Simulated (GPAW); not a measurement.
# PbSe: how losses change with momentum transfer

Clausthalite (PbSe), space group Fm3̄m (No. 225), a = 6.121 Å. GPAW computed the loss function with LDA in the random-phase approximation, with local fields, on 16 × 16 × 16 k-points and with Lorentzian lines of 0.40 eV full width. Each curve belongs to one momentum that the fast electron hands over, and is widened by a Gaussian of 0.8 eV, much as a spectrometer would do.

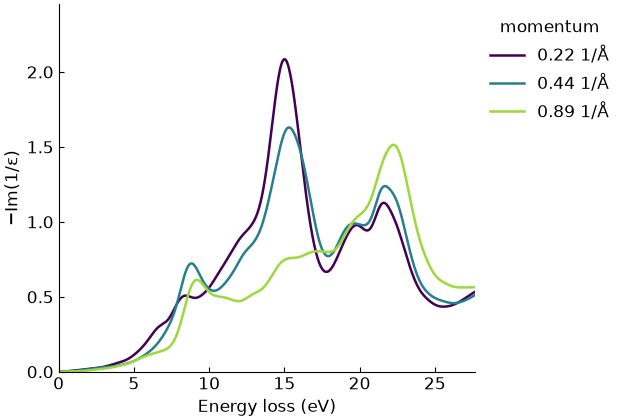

| momentum (1/Å) | highest point (eV) | its height |
| --- | --- | --- |
| 0.22 | 15.0 | 2.09 |
| 0.44 | 15.3 | 1.63 |
| 0.89 | 22.2 | 1.51 |

The highest point moves up with momentum, from 15.0 to 22.2 eV. Such a step can come from weight that passes from one maximum to another, rather than from one excitation that shifts. The momentum points along a body diagonal of the cube.

Wall times in the study that this comes from, which may hold more runs than are used here (GPAW, LDA, PbSe, 2 atoms, cutoff 450 eV), all on 1 thread of Intel Xeon Platinum 8175M at 2.50GHz (Skylake/Cascade Lake), shared host:

| run | k-mesh | local-field cutoff | wall time |
| --- | --- | --- | --- |
| SCF | 6×6×6 | – | 11 s |
| states at fixed density | 16×16×16 | – | 4.6 min |
| loss spectrum | 16×16×16 | 80 eV | 4.1 min |

Each time is that of one step. Some steps read the files of earlier runs, which need not all be listed here.
